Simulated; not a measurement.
**LaMgPd: single-point calculation**

The run: single-point calculation of LaMgPd (P-62m, 9 atoms in the cell). Method and program: DFT PBEsol, scalar-relativistic, plane waves, PAW, no spin polarisation.

The structure derives from a Materials Project entry. Figures and captions count atoms from 1; the log counts them from 0 in places.

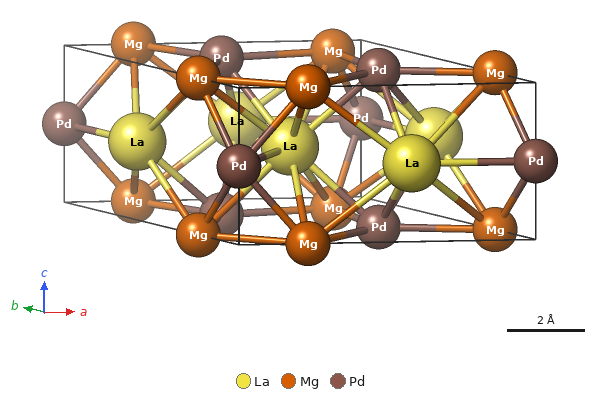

**Figure 1.** The structure (ball-and-stick view of the cell of the calculation, seen at an oblique angle). An atom can appear more than once, as a periodic image. Near neighbours in the periodic cell (some may lie outside the picture): La has 6 Mg at 3.41 to 3.49 Å and 5 Pd at 3.12 to 3.24 Å; Mg has 6 La at 3.41 to 3.49 Å, 2 Mg at 3.13 Å and 4 Pd at 2.75 to 3.05 Å; Pd has 6 La at 3.12 Å and 3 Mg at 3.05 Å; Pd has 3 La at 3.24 Å and 6 Mg at 2.75 Å.

**The input**
```yaml
crystal:
  lattice:
    - [7.7586761786, 0.0, 0.0]
    - [-3.8793380893, 6.7192106704, 0.0]
    - [0.0, 0.0, 4.14505394]
  atoms:
    - { symbol: La, position: [0.41773148, 0.41773148, 0.5] }
    - { symbol: La, position: [0.58226852, 0.0, 0.5] }
    - { symbol: La, position: [0.0, 0.58226852, 0.5] }
    - { symbol: Mg, position: [0.76719825, 0.76719825, 0.0] }
    - { symbol: Mg, position: [0.23280175, 0.0, 0.0] }
    - { symbol: Mg, position: [0.0, 0.23280175, 0.0] }
    - { symbol: Pd, position: [0.66666667, 0.33333333, 0.0] }
    - { symbol: Pd, position: [0.33333333, 0.66666667, 0.0] }
    - { symbol: Pd, position: [0.0, 0.0, 0.5] }
basis:
  ecutwfc: 420
  fft_grid_basis: typed
kpoints:
  mp_grid: { grid: [6, 6, 8] }
hamiltonian:
  xc: pbesol
  pseudopotentials: { kind: paw }
scf:
  occupations: { method: gaussian, width: 0.05 }
  n_extra_bands: 9
output:
  forces: true
  stress: false
  eigenvalues: true
  bader: false
  write_density: false
  volumetric_format: npy
  band_densities:
    - { e_range: [-0.25, 0.25] }
    - { e_range: [-1.2, 0.0] }
    - { e_range: [0.0, 1.2] }
    - { e_range: [-5.91, -3.92] }
    - { e_range: [-3.92, -1.96] }
    - { e_range: [-16.81, -16.18] }
  dos:
    e_range: [-30, 8]
    de: 0.02
    method: { smearing: { sigma: 0.03, scheme: gaussian } }
    projected: { site_lists: { La: [La], Mg: [Mg], Pd: [Pd] } }
checkpoint:
  read: start.run
  write: ck
  compress: false
  write_wavefunctions: false
  write_every: 100000
```

Launch command:
```bash
dft run input.yaml --threads 2 --pin off --max-ram 4096MiB --backend cpu --events-out ev --progress --plain --runs-dir out
```

**What the program printed**
```
La: projections on atomic orbitals take those of the free atom [Kr 4d10] 4f0 5s2 5p6 5d1 6s2, of charge +0.00 (hamiltonian.pseudopotentials.projection_atoms); the dataset's partial waves leave at most 1.9e-5 of an orbital's norm unspanned inside its sphere
scf.n_extra_bands = 9 over 59 filled bands (N_el = 117.0): the run solves 68 bands
Engine: dft, aarch64-unknown-linux-gnu
Pseudopotentials: kind: paw
Pseudopotential: La, paw, valence charge 11, recommended cutoff 420 eV (normal), La.paw
Pseudopotential: Mg, paw, valence charge 10, recommended cutoff 420 eV (normal), Mg.paw
Pseudopotential: Pd, paw, valence charge 18, recommended cutoff 420 eV (normal), Pd.paw
Functional definition: PBEsol
  exchange = pbesol_x
  correlation = pbesol_c
Crystal: 9 atoms, lattice volume = 216.091 Å³
Basis set: ecut = 420 eV, 4195 PW (Γ), exchange–correlation on 108×108×60 points (8 copies of the dense FFT grid, shifted against one another)
Bands: 68, of which v1, the nominal top of the filled ones, is band 59 counted from 1 (58 counted from 0)
Symmetry: 12 space group operations
Space group: P-62m (ITA 189), of the structure as read, at distance tolerance 6.0e-5 Å
k-points: 35 of 288 (time reversal used)
Non-local potential: La, projectors of the file, l = 0: 3, l = 1: 2, l = 2: 2, l = 3: 3
Non-local potential: Mg, projectors of the file, l = 0: 3, l = 1: 2, l = 2: 1
Non-local potential: Pd, projectors of the file, l = 0: 2, l = 1: 2, l = 2: 2, l = 3: 1
PAW form: soft (Blöchl's): semilocal exchange-correlation on the pseudo side does not see the compensation charge
PAW frozen core: La, regenerated for the run's functional, and the local potential with it (the file was generated under x = pbe(κ = 0.804, μ = 0.2195149727645171), c = pbe(β = 0.06672455060314922))
PAW frozen core: Mg, regenerated for the run's functional, and the local potential with it (the file was generated under x = pbe(κ = 0.804, μ = 0.2195149727645171), c = pbe(β = 0.06672455060314922))
PAW frozen core: Pd, regenerated for the run's functional, and the local potential with it (the file was generated under x = pbe(κ = 0.804, μ = 0.2195149727645171), c = pbe(β = 0.06672455060314922))
PAW one-centre angular grid: La, 590 points (default); XC on 64 Gauss nodes
PAW one-centre angular grid: Mg, 110 points (default); XC on 64 Gauss nodes
PAW one-centre angular grid: Pd, 590 points (default); XC on 64 Gauss nodes
Initial density: read from a saved state, or passed on in memory by an earlier SCF of this step, an earlier step, the calling program or the single point that the run made first
Stability of the state it starts from, as read at its close in the unpolarized treatment: not read negative (Ritz values of 1 − χ₀K, real part plus size of imaginary part, from 1.2 to 1.5, by its mixing steps under the symmetry group of the SCF that read it)
Initial wavefunctions: pseudopotential atomic-orbital guess
Functional: x = pbesol(κ = 0.804, μ = 0.12345679012345678), c = pbesol(β = 0.046)
iter 1 solved again at ethr=1.67e-6 eV; its pass at ethr=3.10e-3 eV (dr2=1.96e-3 eV) is discarded
SCF iter   1: F=—  HF=-44945.470430 eV  |F-HF|=—  |Δ(HF+E_count)|=         —  Δρ=4.66e-6  dr2=7.14e-8  ethr=1.67e-6  ⟨swp⟩=3.5  Hψ=16788  notcnv=0
eigensolver tolerance schedule: the retry pair's looser diagonalisation over-reported the residual by 27443.63 of it (diagonalisation noise at an unbounded share of the residual, at the tolerance the schedule requests for it); recorded, not acted on — ethr = c·dr2/N_el stays at c = 1.0e-1
preconditioner: auto → Kerker (q_TF=auto, 2.463 Å⁻¹)  [metal: Δε(μ)=0.011 eV  Ē_g=7.769 eV  σ=0.050 eV  W_gap=0.12  n_scr=56 (ndim 8)  ℏωp=20.0 eV  f_vac=0.000  D(μ)=8.69/eV (n_scr^D=68)]
SCF iter   2: F=—  HF=-44945.470368 eV  |F-HF|=—  |Δ(HF+E_count)|=   6.22e-5  Δρ=4.35e-6  dr2=6.28e-8  ethr=6.10e-11  ⟨swp⟩=15.5  Hψ=14866  notcnv=0
SCF iter   3: F=-44945.470368 eV  HF=-44945.470368 eV  |F-HF|=1.32e-8  |Δ(HF+E_count)|=   1.13e-8  Δρ=2.43e-6  dr2=2.07e-8  ethr=5.37e-11  ⟨swp⟩=3.0  Hψ=9075  notcnv=0
SCF 1 converged in 3 iterations: F = -44945.470368 eV  dr2 = 2.07e-8
  greatest PAW one-centre occupation: 1.000 electrons in one spin orbital (limit 2), on the Mg atom at site 5 (counted from 0), in its partial waves of l = 0
NSCF: frozen V_eff on 35 k-points
SCF converged after 3 iterations
Free energy (F): -44945.470368 eV
Harris-Foulkes:  -44945.470368 eV  (|F-HF|=1.32e-8)
Internal energy: -44945.459501 eV  (E = F + TS)
E sigma→0 (E₀):  -44945.464935 eV
Entropy (-TS):   -0.010867 eV (-1.207 meV/atom)
Fermi energy:    11.559054 eV
--- Per-component energies (eV) ---
  E_band       = -1883.899731
  E_kinetic    = 2348.348015
  E_local      = -13861.097233  (includes V_loc(G=0)·N_el)
  E_nonlocal   = 1233.909194
  E_hartree    = 5424.382331
  E_xc         = -1004.331728
  E_vxc        = -1186.954249  (∫ρ·V_xc dr)
  E_paw        = -27884.715123  (= ΣΔE_a)
  E_vpaw       = -1266.883423  (= ΣTr[D̂ρ^β])
  E_aug_tail   = 0.000582  (compensation charges beyond the density's cutoff)
  E_ewald      = -11203.548227
  E_core_change = 1.592687  (= ΣΔE_core)
  E_smearing   = -0.010867  (= −TS)
  E_closure    = -0.000000  (closes the sum)
  Σ components = -44945.470368   (vs F -44945.470368, Δ=0.00e0)
--- Forces (eV/Å), atoms counted from 1 ---
  atom   1  La     0.00837413     0.01450442     0.00000000
  atom   2  La    -0.01674826     0.00000000     0.00000000
  atom   3  La     0.00837413    -0.01450442     0.00000000
  atom   4  Mg    -0.05818780    -0.10078423     0.00000000
  atom   5  Mg     0.11637561    -0.00000000     0.00000000
  atom   6  Mg    -0.05818780     0.10078423     0.00000000
  atom   7  Pd     0.00000000    -0.00000000     0.00000000
  atom   8  Pd    -0.00000000     0.00000000     0.00000000
  atom   9  Pd     0.00000000     0.00000000     0.00000000
  max |Σ_I F_I| component: 4.63e-17 eV/Å
--- Band table (eV; the first three rows and the last of 35) ---
  k-point 0: bands = ["-73.0393", "-73.0393", "-72.8837", "-63.5150", "-63.5140", "-63.5140", "-38.8325", "-38.8324", "-38.7622", "-38.7622", "-38.7619", "-38.7619", "-38.6761", "-38.6149", "-38.6149", "-30.4718", "-30.4718", "-30.4659", "-30.4641", "-30.4553", "-30.4544", "-30.4544", "-30.4502", "-30.4502", "-21.1605", "-21.1149", "-21.1149", "-5.2207", "-5.0187", "-5.0187", "-4.7940", "-4.7410", "-4.6995", "-4.6995", "-4.6682", "-4.6682", "5.6725", "7.5402", "7.8251", "7.8934", "7.8934", "8.1388", "8.1388", "8.3226", "8.3226", "8.3276", "8.5543", "8.5543", "8.5661", "8.5661", "8.7066", "8.7066", "8.7265", "10.0637", "10.0637", "10.2874", "10.3490", "10.3490", "12.3457", "12.3485", "12.3485", "12.4810", "13.0983", "13.1339", "13.1339", "13.2030", "13.2030", "13.2163"]
  k-point 1: bands = ["-73.0393", "-73.0393", "-72.8837", "-63.5150", "-63.5140", "-63.5140", "-38.8327", "-38.8326", "-38.7622", "-38.7622", "-38.7618", "-38.7618", "-38.6763", "-38.6149", "-38.6149", "-30.4718", "-30.4718", "-30.4659", "-30.4640", "-30.4555", "-30.4545", "-30.4545", "-30.4502", "-30.4502", "-21.1570", "-21.1123", "-21.1123", "-5.2069", "-5.0135", "-5.0135", "-4.8033", "-4.7863", "-4.7476", "-4.7476", "-4.6652", "-4.6652", "5.8619", "7.6680", "7.8755", "7.8755", "7.9474", "8.1732", "8.1732", "8.3275", "8.3275", "8.3943", "8.4018", "8.4018", "8.6270", "8.6270", "8.7073", "8.7073", "8.7835", "9.8967", "10.2514", "10.2514", "10.5105", "10.5105", "12.1716", "12.2989", "12.2989", "12.6456", "12.8350", "12.9621", "12.9621", "13.0628", "13.1983", "13.1983"]
  k-point 2: bands = ["-73.0393", "-73.0393", "-72.8837", "-63.5150", "-63.5140", "-63.5140", "-38.8332", "-38.8331", "-38.7621", "-38.7621", "-38.7618", "-38.7618", "-38.6767", "-38.6149", "-38.6149", "-30.4718", "-30.4718", "-30.4659", "-30.4637", "-30.4560", "-30.4546", "-30.4546", "-30.4503", "-30.4503", "-21.1484", "-21.1059", "-21.1059", "-5.1733", "-5.0010", "-5.0010", "-4.9442", "-4.8611", "-4.8611", "-4.7724", "-4.6577", "-4.6577", "6.3928", "7.7598", "7.7598", "7.9928", "8.2112", "8.2112", "8.2468", "8.2846", "8.2846", "8.4244", "8.4244", "8.5632", "8.6009", "8.6009", "8.7237", "8.7237", "8.9715", "9.2467", "10.4140", "10.4140", "11.1421", "11.1421", "11.1479", "12.0735", "12.0735", "12.1163", "12.8835", "12.9115", "12.9115", "13.1309", "13.2180", "13.2180"]
  k-point 34: bands = ["-73.0393", "-73.0393", "-72.8836", "-63.5150", "-63.5140", "-63.5140", "-38.8338", "-38.8338", "-38.7621", "-38.7619", "-38.7619", "-38.7617", "-38.6773", "-38.6149", "-38.6149", "-30.4718", "-30.4718", "-30.4658", "-30.4633", "-30.4567", "-30.4547", "-30.4547", "-30.4504", "-30.4504", "-21.1164", "-21.1164", "-21.0971", "-5.0744", "-5.0744", "-5.0182", "-5.0021", "-5.0021", "-4.9158", "-4.7517", "-4.7517", "-4.7312", "7.4168", "7.6947", "7.6947", "8.2155", "8.2743", "8.2743", "8.3485", "8.3485", "8.5438", "8.5639", "8.6858", "8.6858", "8.7091", "8.7091", "8.7721", "8.9770", "9.2048", "9.2048", "9.3468", "10.6342", "10.6342", "11.1621", "11.1621", "11.5609", "11.5609", "11.7845", "11.9056", "12.9345", "12.9345", "12.9699", "13.0301", "13.3348"]
--- Band densities, each state counted as filled ---
  window                                       electrons  max residual (eV)  cut levels
  e_range: [-0.25, 0.25]                        3.451389             9.1e-5           0
  e_range: [-1.2, 0]                            5.513889             3.7e-6           0
  e_range: [0, 1.2]                             9.243056             2.2e-6           0
  e_range: [-5.91, -3.92]                       3.763889             2.1e-6           0
  e_range: [-3.92, -1.96]                      32.604167             2.3e-6           0
  e_range: [-16.81, -16.18]                    18.000000             1.2e-6           0
```

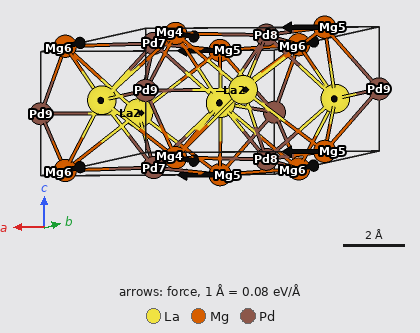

**Figure 2.** Forces on the atoms as black arrows (ball-and-stick view of the cell of the calculation, seen at an oblique angle; atoms are numbered from 1 in the order of the input). The largest act on all 3 Mg atoms (0.12 eV/Å). The geometry is not a stationary point of this energy.

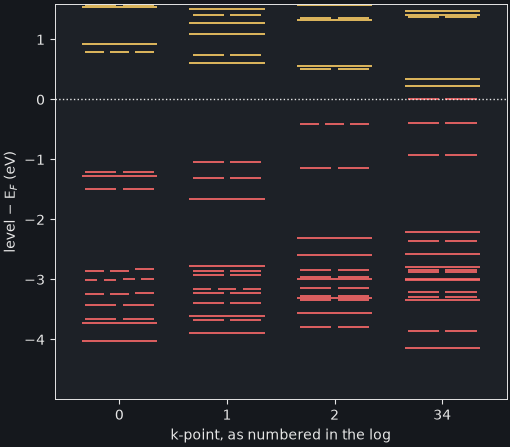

**Figure 3.** Kohn–Sham levels near the Fermi level (dotted) at the few k-points that the log prints; levels within 0.02 eV of each other stand side by side. The system is metallic on the full mesh.

**Key numbers**

| quantity | value |
| --- | --- |
| outcome | converged |
| space group (tolerance 0.01 Å) | P-62m (189) |
| electrons treated | 117 |
| free energy | −44945.4704 eV |
| Fermi energy | 11.559 eV |
| gap on the k-point mesh | none (metallic) |
| largest force (length of the vector) | 0.116 eV/Å |
| hardware | 2 threads of Arm Neoverse N1, 98 GiB of memory available, shared host |
| wall time | 1.8 min (CPU time 3.6 min) |
| peak memory | 0.83 GiB |
